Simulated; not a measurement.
# Bands, cutoff and cost in G0W0 for Zr3N4 (R-3m)

Aim: see how the G0W0 gap of Zr3N4 (R-3m) on LDA moves with empty bands and screening cutoff, and what each rung costs.

Main program and level: unnamed code; G0W0 on LDA, plane waves, PAW; PAW set soft_1.

## 1. Set-up

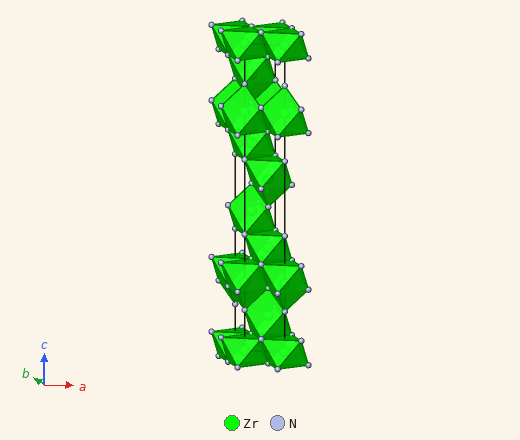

Start, viewed slightly off an axis; zirconium green, nitrogen light blue. This picture shows the conventional cell, with its axes. Some periodic images of atoms are drawn too.

As a file:

```xyz
7
Lattice="1.7177 0.9917 8.4507 -1.7177 0.9917 8.4507 0.0000 -1.9835 8.4507" Properties=species:S:1:pos:R:3 pbc="T T T"
Zr    0.0000    0.0000    5.6270
Zr    0.0000    0.0000   19.7251
Zr    0.0000    0.0000    0.0000
N     0.0000    0.0000   15.7634
N     0.0000    0.0000   22.0041
N     0.0000    0.0000    3.3480
N     0.0000    0.0000    9.5886
```

The cell and positions are those that the Materials Project relaxed with its own functionals (PBE, PBE+U or r2SCAN), kept fixed.

## 2. 112 empty bands, screening to 69 eV

G0W0 replaces the xc potential by the self-energy, built once from these orbitals. Only a window of levels is corrected, while the sums run over the empty bands that the input names. This step takes PAW set soft_1 files.

input.yaml

```yaml
crystal:
  lattice:
    - [1.7177219876, 0.9917272519, 8.4506936434]
    - [-1.7177219876, 0.9917272519, 8.4506936434]
    - [0.0, -1.9834545038, 8.4506936434]
  atoms:
    - { symbol: Zr, position: [0.22195289, 0.22195289, 0.22195289] }
    - { symbol: Zr, position: [0.77804711, 0.77804711, 0.77804711] }
    - { symbol: Zr, position: [0.0, 0.0, 0.0] }
    - { symbol: "N", position: [0.62178125, 0.62178125, 0.62178125] }
    - { symbol: "N", position: [0.86793999, 0.86793999, 0.86793999] }
    - { symbol: "N", position: [0.13206001, 0.13206001, 0.13206001] }
    - { symbol: "N", position: [0.37821875, 0.37821875, 0.37821875] }
kpoints:
  mp_grid: { grid: [6, 6, 6] }
hamiltonian:
  xc: lda
  pseudopotentials: { kind: paw, paw: { folder: soft_1 }, xc_functional: pbe }
scf:
  occupations: { method: fixed }
gw:
  n_empty_bands: 112
  ecut_chi: 69
  qp_bands: [v2, c2]
  qp_kpoints: band_edges
  screening: { model: contour_deformation }
```

The run is started by

```console
$ dft run input.yaml --threads 4 --pin off --max-ram 138240MiB --backend cuda --events-out ev --progress --plain --runs-dir out --devices 1 --max-vram 26GiB
```

Numbers of over 12 decimals in the logs are rounded to 6 here.

What it wrote:

```text
GPUs: using 1 of 1 available (devices: 1).
Engine: dft, x86_64-unknown-linux-gnu
Pseudopotentials: kind: paw
Pseudopotential: Zr, paw, valence charge 12, recommended cutoff 420 eV (normal), soft_1/Zr.paw
Pseudopotential: N, paw, valence charge 5, recommended cutoff 420 eV (normal), soft_1/N.paw
Functional definition: SPW92
  exchange = slater_x
  correlation = pw_c
device memory: the entry about to start is reckoned to put 2.4 GiB on a device that reports 68.3 GiB free (of which the cap on the GPU budget leaves the run 26.0 GiB)
GPU FFT provider: cuFFT
GPU libraries: cuBLAS 13.8.2, cuFFT 12.4.0, cuSOLVER 12.3.4
Crystal: 7 atoms, lattice volume = 86.375 Å³
Basis set: ecut = 420 eV, 1709 PW (Γ)
Bands: 35, of which v1, the nominal top of the filled ones, is band 28 counted from 1 (27 counted from 0)
Symmetry: 12 space group operations
Space group: R-3m (ITA 166), of the structure as read, at distance tolerance 4.4e-5 Å
k-points: 32 of 216
Non-local potential: Zr, projectors of the file, l = 0: 3, l = 1: 2, l = 2: 2, l = 3: 1
Non-local potential: N, projectors of the file, l = 0: 2, l = 1: 2, l = 2: 1
PAW form: soft (Blöchl's): semilocal exchange-correlation on the pseudo side does not see the compensation charge
PAW frozen core: Zr, regenerated for the run's functional, and the local potential with it (the file was generated under x = pbe(κ = 0.804, μ = 0.219515), c = pbe(β = 0.066725))
PAW frozen core: N, regenerated for the run's functional, and the local potential with it (the file was generated under x = pbe(κ = 0.804, μ = 0.219515), c = pbe(β = 0.066725))
PAW one-centre angular grid: Zr, 590 points (default); XC on 64 Gauss nodes
PAW one-centre angular grid: N, 110 points (default); XC on 64 Gauss nodes
Initial density: superposition of atomic densities (chi_scale 0.1, normalization cell, long waves kept (reshape's long-wave potential 0.20 eV rms))
Initial wavefunctions: pseudopotential atomic-orbital guess
GPU buffer pool allocated for 216000 grid points (all kernels)
GPU transforms: local potential and band sums: pruned to the plane-wave sphere, on 60×60×60
Functional: x = slater, c = lda
SCF iter   1: F=—  HF=-13741.537940 eV  |F-HF|=—  |Δ(HF+E_count)|=         —  Δρ=8.41e-2  dr2=7.69e0  ethr=3.10e-3  ⟨swp⟩=4.5  Hψ=4230  notcnv=0  defer=115
preconditioner: auto → Resta (q_TF=auto, 2.538 Å⁻¹)  ε∞=3.9  [insulator: Δε(μ)=2.112 eV  Ē_g=16.676 eV  n_scr=30 (ndim 8)  ℏωp=28.3 eV  f_vac=0.000  ε∞_Penn≈3.9]
SCF iter   2: F=—  HF=-13739.861852 eV  |F-HF|=—  |Δ(HF+E_count)|=    1.68e0  Δρ=4.14e-2  dr2=9.35e-1  ethr=3.10e-3  ⟨swp⟩=2.6  Hψ=2072  notcnv=0  defer=120
SCF iter   3: F=—  HF=-13739.687475 eV  |F-HF|=—  |Δ(HF+E_count)|=   1.74e-1  Δρ=1.91e-2  dr2=2.39e-1  ethr=1.67e-3  ⟨swp⟩=2.5  Hψ=1820  notcnv=0  defer=151
SCF iter   4: F=—  HF=-13739.636611 eV  |F-HF|=—  |Δ(HF+E_count)|=   5.09e-2  Δρ=6.13e-3  dr2=3.24e-2  ethr=4.27e-4  ⟨swp⟩=2.0  Hψ=1150  notcnv=0  defer=160
SCF iter   5: F=—  HF=-13739.630032 eV  |F-HF|=—  |Δ(HF+E_count)|=   6.58e-3  Δρ=1.10e-3  dr2=1.19e-3  ethr=5.78e-5  ⟨swp⟩=2.2  Hψ=1573  notcnv=0  defer=160
SCF iter   6: F=—  HF=-13739.630035 eV  |F-HF|=—  |Δ(HF+E_count)|=   3.02e-6  Δρ=4.93e-4  dr2=2.63e-4  ethr=2.12e-6  ⟨swp⟩=2.2  Hψ=1704  notcnv=0  defer=160
SCF iter   7: F=—  HF=-13739.630006 eV  |F-HF|=—  |Δ(HF+E_count)|=   2.94e-5  Δρ=2.23e-4  dr2=5.21e-5  ethr=4.69e-7  ⟨swp⟩=2.0  Hψ=1598  notcnv=0  defer=82
SCF iter   8: F=—  HF=-13739.629998 eV  |F-HF|=—  |Δ(HF+E_count)|=   7.91e-6  Δρ=5.58e-5  dr2=3.09e-6  ethr=9.31e-8  ⟨swp⟩=2.0  Hψ=1417  notcnv=0  defer=37
SCF iter   9: F=-13739.629998 eV  HF=-13739.629998 eV  |F-HF|=3.64e-8  |Δ(HF+E_count)|=   3.22e-7  Δρ=9.76e-6  dr2=8.93e-8  ethr=1.79e-10  ⟨swp⟩=8.2  Hψ=4351  notcnv=0
SCF 1 converged in 9 iterations: F = -13739.629998 eV  dr2 = 8.93e-8
  greatest PAW one-centre occupation: 0.994 electrons in one spin orbital (limit 2), on the Zr atom at site 1 (counted from 0), in its partial waves of l = 0
device memory: the entry about to start is reckoned to put 2.6 GiB (of the 2.8 GiB reckoned in all, the device holds 0.1 GiB already) on a device that reports 67.2 GiB free (of which the cap on the GPU budget leaves the run 25.9 GiB)
NSCF: frozen V_eff on 32 k-points, pencils in batches of 32, up to order 140
the band table was solved once the SCF had ended and its energy, with any forces and stress, was formed, with the checks that follow a solve (4221 applications of the Hamiltonian). They found nothing against the state; the energy, forces and stress were not computed again (output.eigenvalues in the input reference)
device memory: the entry about to start is reckoned to put 5.1 GiB on a device that reports 66.2 GiB free (of which the cap on the GPU budget leaves the run 26.0 GiB)
NSCF: frozen V_eff on 32 k-points
G₀W₀ screening: q 1/32
[... further progress lines ...]
device memory: the entry about to start is reckoned to put 1.3 GiB on a device that reports 71.6 GiB free (of which the cap on the GPU budget leaves the run 26.0 GiB)
NSCF: frozen V_eff on 1 k-points
device memory: the entry about to start is reckoned to put 1.3 GiB on a device that reports 71.6 GiB free (of which the cap on the GPU budget leaves the run 26.0 GiB)
NSCF: frozen V_eff on 1 k-points
device memory: the entry about to start is reckoned to put 1.3 GiB on a device that reports 71.6 GiB free (of which the cap on the GPU budget leaves the run 26.0 GiB)
NSCF: frozen V_eff on 1 k-points
SCF converged after 9 iterations
Free energy (F): -13739.629998 eV
Harris-Foulkes:  -13739.629998 eV  (|F-HF|=3.64e-8)
Internal energy: -13739.629998 eV  (E = F + TS)
E sigma→0 (E₀):  -13739.629998 eV
Fermi energy:    13.959209 eV
--- Per-component energies (eV) ---
  E_band       = -177.327863
  E_kinetic    = 1461.915173
  E_local      = -2231.285468  (includes V_loc(G=0)·N_el)
  E_nonlocal   = 375.768957
  E_hartree    = 720.456947
  E_xc         = -699.172224
  E_vxc        = -851.233176  (∫ρ·V_xc dr)
  E_paw        = -9049.062228  (= ΣΔE_a)
  E_vpaw       = -373.410306  (= ΣTr[D̂ρ^β])
  E_aug_tail   = 0.003405  (compensation charges beyond the density's cutoff)
  E_ewald      = -4319.685935
  E_core_change = 1.431377  (= ΣΔE_core)
  E_smearing   = -0.000000  (= −TS)
  E_closure    = -0.000000  (closes the sum)
  Σ components = -13739.629998   (vs F -13739.629998, Δ=0.00e0)
--- Band table (eV; the first three rows and the last of 32) ---
  k-point 0: bands = [... 24 lower, 11.3026, 12.8179, 12.8179, 13.9592, 15.0583, 15.0583, 15.6978, 16.9020, ... 3 higher]
  k-point 1: bands = [... 24 lower, 11.4180, 12.2531, 12.3150, 13.3146, 15.2573, 15.8878, 16.2259, 16.6351, ... 3 higher]
  k-point 2: bands = [... 24 lower, 11.5955, 11.9728, 12.4941, 12.6522, 15.1182, 16.4002, 16.7800, 17.1070, ... 3 higher]
  k-point 31: bands = [... 24 lower, 12.3814, 12.8837, 12.8837, 13.2460, 15.3027, 15.3027, 15.9313, 16.2912, ... 3 higher]
--- G₀W₀: contour deformation, 7 samples at zero and on the imaginary axis and 1 off it, 216 q-points, 112 empty bands' worth ---
  eigenvalues of the whole cell's RPA ε∞ on this k-mesh (on a slab, of 1 + 4πα/V) = 9.7058, 12.0117, 12.0117; static W/v taken at q = 0 is 0.067608
  bands read: the sum over 140 bands ends inside a degenerate multiplet in 1 slot, whose members it reads at an even weight; the widest, k=0: bands 140 to 141 (counted from 1) at 1/2 each
  gw.qp_kpoints: band_edges: 24 of 32 stored k-points solved, in 1 pass; an edge of the gap read off the rows below is read off those points alone
    valence top: of the k-points left out ik 30 came nearest to being solved in a further pass, in band 28 (counted from 1, as in the quasiparticle table): it holds the edge there only if its correction is more favourable than any solved in that band by at least 1.062 eV; those differ by 0.176 eV
    conduction bottom: of the k-points left out ik 28 came nearest to being solved in a further pass, in band 29 (counted from 1, as in the quasiparticle table): it holds the edge there only if its correction is more favourable than any solved in that band by at least 0.502 eV; those differ by 0.145 eV
  `?` marks the rows in doubt; gw_qp.tsv's column doubts and the gw_qp event give each row's grounds
    ik  band        ε_KS         Σx   Σc(E_QP)       V_xc       Z   E_QP_lin       E_QP  E_QP is
     0    27     12.8179   -20.2233     2.9089   -17.7179  0.7520    13.2193    13.2214  root
     0    28     13.9592   -20.5533     2.7400   -18.3750  0.7558    14.5175    14.5208  root
     0    29     15.0583   -10.5862    -4.7835   -16.4555  0.7839    16.1746    16.1441  root
     0    30     15.0583   -10.5862    -4.7835   -16.4555  0.7839    16.1746    16.1441  root
     1    27     12.3150   -19.6887     2.7507   -17.3069  0.7522    12.6819    12.6839  root
     1    28     13.3146   -20.1639     2.7780   -17.8732  0.7538    13.7989    13.8018  root
     1    29     15.2573   -10.8074    -4.4578   -16.2875  0.7792    16.3014    16.2796  root
     1    30     15.8878   -11.4737    -4.6812   -17.2994  0.7708    17.0588    17.0324  root
     2    27     12.4941   -20.4062     3.0511   -17.7805  0.7486    12.9167    12.9196  root
     2    28     12.6522   -20.3436     3.0612   -17.6679  0.7506    13.0356    13.0377  root
     2    29     15.1182   -11.0248    -4.2541   -16.2862  0.7780    16.1453    16.1256  root
     2    30     16.4002   -11.2226    -5.1826   -17.6350  0.7733    17.6608    17.6299  root
     3    27     12.4775   -22.0566     3.4778   -19.0282  0.7517    12.9240    12.9270  root
     3    28     12.7776   -20.8794     3.1748   -18.1291  0.7520    13.1996    13.2022  root
     3    29     15.1915   -11.4314    -4.2495   -16.7255  0.7737    16.2600    16.2361  root
     3    30     16.9014   -11.4074    -5.5668   -18.2435  0.7612    18.2103    18.1707  root
     4    27     12.3544   -20.1554     3.0229   -17.5119  0.7470    12.7313    12.7337  root
     4    28     13.0528   -19.6266     2.6156   -17.4730  0.7543    13.5121    13.5149  root
     4    29     15.3574   -11.1884    -4.3034   -16.5210  0.7761    16.4091    16.3865  root
     4    30     16.0237   -11.6067    -4.7401   -17.5034  0.7669    17.2087    17.1803  root
     7    27     12.3497   -21.4323     3.3510   -18.5047  0.7500    12.7702    12.7730  root
     7    28     12.8985   -21.2459     3.2318   -18.4508  0.7532    13.3326    13.3352  root
     7    29     15.4240   -11.3067    -4.4399   -16.8167  0.7751    16.5225    16.4941  root
     7    30     16.2128   -11.4858    -4.6038   -17.2646  0.7764    17.4139    17.3879  root
[...]
26    29     15.2277   -10.7230    -4.8539   -16.6861  0.7805    16.3644    16.3370  root ?
    26    30     15.2277   -10.7230    -4.8539   -16.6861  0.7805    16.3644    16.3370  root ?
[...]
29    27     12.7133   -19.6402     2.7640   -17.2827  0.7518    13.1175    13.1198  root
    29    28     13.1456   -20.0310     2.6404   -17.8737  0.7552    13.6258    13.6287  root
    29    29     15.5204   -11.4396    -4.3477   -16.8416  0.7721    16.6013    16.5746  root
    29    30     15.9666   -10.8597    -5.0557   -17.0635  0.7734    17.1425    17.1148  root
    31    27     12.8837   -20.4588     2.9904   -17.8749  0.7516    13.2881    13.2902  root
    31    28     13.2460   -20.3373     2.7991   -18.0095  0.7529    13.7145    13.7174  root
    31    29     15.3027   -10.7932    -4.8911   -16.8051  0.7786    16.4492    16.4235  root
    31    30     15.3027   -10.7932    -4.8911   -16.8051  0.7786    16.4492    16.4235  root
```

Wall time 40 s (1 × NVIDIA H100 80GB HBM3 (shared by 3 runs) with 4 threads of AMD EPYC 7R13 (Zen 3), shared host); peak memory 1.3 GiB; 77 s of CPU time.

In the SCF lines HF is the Harris–Foulkes energy and dr2 the Hartree energy of the density residual, in eV; the loop may stop once dr2 is under the threshold and the program's other checks hold. Hψ counts applications of the Hamiltonian.

This step gave:

* bands summed: 140
* RPA ε∞ on this mesh (eigenvalues): 9.706, 12.01, 12.01
* plane waves in the screening matrix: 113
* q-points in the mesh: 216
* G0W0 gap on the mesh: 1.465 eV
* k of the valence top: 0, 0, 0
* k of the conduction bottom: 0, -0.5, -0.5
* starting gap on the mesh: 1.038 eV
* Z at the valence top: 0.7558
* Z at the conduction bottom: 0.7781
* least direct G0W0 gap on the computed points: 1.623 eV

The gap on the mesh goes from 1.04 eV to 1.47 eV, a correction of +0.43 eV. Between the two edge states, bare exchange in place of the xc potential would open the gap by 7.33 eV, and correlation takes back 6.90 eV.

## 3. 317 empty bands, screening to 138 eV

Another rung: the empty bands reach about as high as the screening cutoff, so the two stay in balance.

input.yaml, as its differences from that of step 2:

```diff
@@ -21,4 +21,4 @@
 gw:
-  n_empty_bands: 112
-  ecut_chi: 69
+  n_empty_bands: 317
+  ecut_chi: 138
   qp_bands: [v2, c2]
```

What it wrote:

```text
GPUs: using 1 of 1 available (devices: 1).
[...]
GPU FFT provider: cuFFT
GPU libraries: cuBLAS 13.8.2, cuFFT 12.4.0, cuSOLVER 12.3.4
Crystal: 7 atoms, lattice volume = 86.375 Å³
Basis set: ecut = 420 eV, 1709 PW (Γ)
Bands: 35, of which v1, the nominal top of the filled ones, is band 28 counted from 1 (27 counted from 0)
Symmetry: 12 space group operations
[...]
k-points: 32 of 216
[...]
GPU buffer pool allocated for 216000 grid points (all kernels)
[...]
SCF iter   1: F=—  HF=-13741.537940 eV  |F-HF|=—  |Δ(HF+E_count)|=         —  Δρ=8.41e-2  dr2=7.69e0  ethr=3.10e-3  ⟨swp⟩=4.5  Hψ=4230  notcnv=0  defer=115
[...]
SCF iter   9: F=-13739.629998 eV  HF=-13739.629998 eV  |F-HF|=3.64e-8  |Δ(HF+E_count)|=   3.22e-7  Δρ=9.76e-6  dr2=8.93e-8  ethr=1.79e-10  ⟨swp⟩=8.2  Hψ=4351  notcnv=0
SCF 1 converged in 9 iterations: F = -13739.629998 eV  dr2 = 8.93e-8
[...]
NSCF: frozen V_eff on 32 k-points, pencils in batches of 32, up to order 140
[...]
NSCF: frozen V_eff on 32 k-points
G₀W₀ screening: q 1/32
[... further progress lines ...]
[...]
SCF converged after 9 iterations
Free energy (F): -13739.629998 eV
[...]
Internal energy: -13739.629998 eV  (E = F + TS)
E sigma→0 (E₀):  -13739.629998 eV
Fermi energy:    13.959209 eV
[...]
--- Band table (eV; the first three rows and the last of 32) ---
  k-point 0: bands = [... 24 lower, 11.3026, 12.8179, 12.8179, 13.9592, 15.0583, 15.0583, 15.6978, 16.9020, ... 3 higher]
  k-point 1: bands = [... 24 lower, 11.4180, 12.2531, 12.3150, 13.3146, 15.2573, 15.8878, 16.2259, 16.6351, ... 3 higher]
  k-point 2: bands = [... 24 lower, 11.5955, 11.9728, 12.4941, 12.6522, 15.1182, 16.4002, 16.7800, 17.1070, ... 3 higher]
  k-point 31: bands = [... 24 lower, 12.3814, 12.8837, 12.8837, 13.2460, 15.3027, 15.3027, 15.9313, 16.2912, ... 3 higher]
[...]
0    27     12.8179   -20.2233     2.4681   -17.7179  0.7442    12.7805    12.7806  root
     0    28     13.9592   -20.5533     2.2446   -18.3750  0.7469    14.0254    14.0255  root
     0    29     15.0583   -10.5862    -5.0823   -16.4555  0.7800    15.8557    15.8453  root
     0    30     15.0583   -10.5862    -5.0823   -16.4555  0.7800    15.8557    15.8453  root
     1    27     12.3150   -19.6887     2.3466   -17.3069  0.7452    12.2798    12.2799  root
     1    28     13.3146   -20.1639     2.3227   -17.8732  0.7456    13.3465    13.3465  root
     1    29     15.2573   -10.8074    -4.7739   -16.2875  0.7744    15.9715    15.9634  root
     1    30     15.8878   -11.4737    -5.0361   -17.2994  0.7657    16.6897    16.6775  root
[...]
31    27     12.8837   -20.4588     2.5417   -17.8749  0.7436    12.8415    12.8416  root
    31    28     13.2460   -20.3373     2.3523   -18.0095  0.7440    13.2705    13.2706  root
    31    29     15.3027   -10.7932    -5.2074   -16.8051  0.7743    16.1191    16.1070  root
    31    30     15.3027   -10.7932    -5.2074   -16.8051  0.7743    16.1191    16.1070  root
```

The job ended after 1.7 min (1 × NVIDIA H100 80GB HBM3 (shared by 3 runs) with 4 threads; peak memory 2 GiB; 3.4 min of CPU time).

This step gave:

```yaml
bands_summed: 345
rpa_eps_infinity_on_this_mesh_eigenvalues: 9.506, 11.79, 11.79
plane_waves_in_the_screening_matrix: 329
q_points_in_the_mesh: 216
g0w0_gap_on_the_mesh: 1.635 eV
k_of_the_valence_top: 0, 0, 0
k_of_the_conduction_bottom: 0, -0.5, -0.5
starting_gap_on_the_mesh: 1.038 eV
z_at_the_valence_top: 0.7469
z_at_the_conduction_bottom: 0.7733
least_direct_g0w0_gap_on_the_computed_points: 1.820 eV
```

Against the run with 6×6×6 mesh, 112 empty bands, screening to 69 eV, PAW set soft_1 files, the gap moves by +0.17 eV.

## 4. 684 empty bands, screening to 230 eV

input.yaml, as its differences from that of step 3:

```diff
@@ -21,4 +21,4 @@
 gw:
-  n_empty_bands: 317
-  ecut_chi: 138
+  n_empty_bands: 684
+  ecut_chi: 230.0
   qp_bands: [v2, c2]
```

What it wrote:

```text
GPUs: using 1 of 1 available (devices: 1).
[...]
GPU FFT provider: cuFFT
GPU libraries: cuBLAS 13.8.2, cuFFT 12.4.0, cuSOLVER 12.3.4
Crystal: 7 atoms, lattice volume = 86.375 Å³
Basis set: ecut = 420 eV, 1709 PW (Γ)
Bands: 35, of which v1, the nominal top of the filled ones, is band 28 counted from 1 (27 counted from 0)
Symmetry: 12 space group operations
[...]
k-points: 32 of 216
[...]
1    30     15.8878   -11.4737    -5.1990   -17.2994  0.7640    16.5217    16.5145  root
[...]
31    27     12.8837   -20.4588     2.3141   -17.8749  0.7406    12.6128    12.6139  root
    31    28     13.2460   -20.3373     2.1190   -18.0095  0.7407    13.0366    13.0373  root
    31    29     15.3027   -10.7932    -5.3485   -16.8051  0.7731    15.9737    15.9660  root
    31    30     15.3027   -10.7932    -5.3485   -16.8051  0.7731    15.9737    15.9660  root
[key lines of the parts left out:]
SCF converged after 9 iterations
Free energy (F): -13739.629998 eV
Fermi energy:    13.959209 eV
```

Run time: 5.4 min. Hardware: 1 × NVIDIA H100 80GB HBM3 (shared by 3 runs) with 4 threads; peak memory 4.1 GiB.

Numbers from this step:

```yaml
bands_summed: 712
rpa_eps_infinity_on_this_mesh_eigenvalues: 9.492, 11.78, 11.78
plane_waves_in_the_screening_matrix: 699
g0w0_gap_on_the_mesh: 1.725 eV
k_of_the_valence_top: 0, 0, 0
k_of_the_conduction_bottom: 0, -0.5, -0.5
starting_gap_on_the_mesh: 1.038 eV
least_direct_g0w0_gap_on_the_computed_points: 1.931 eV
```

Against the run with 6×6×6 mesh, 317 empty bands, screening to 138 eV, PAW set soft_1 files, the gap moves by +0.09 eV.

(Continued in part 2 of 2.)

[Paths, hosts, dates, memory and timing lines, banners, echoed tables and standing remarks are left out of the program output.]

[Logs are printed without paths, hosts, clocks, repeated set-up lines and the standing remarks that a program may print on its own settings, such as how far it seeks lower states.]

[Runs of the session that timed out or met a known fault of the program may be left out.]

[Cells called generated may have been cut or substituted from an entry of the Crystallography Open Database or the Materials Project.]

[Hosts, paths, dates, database ids (printed as entryN), source tags and the programs' standing remarks are cut or masked in the printed files.]
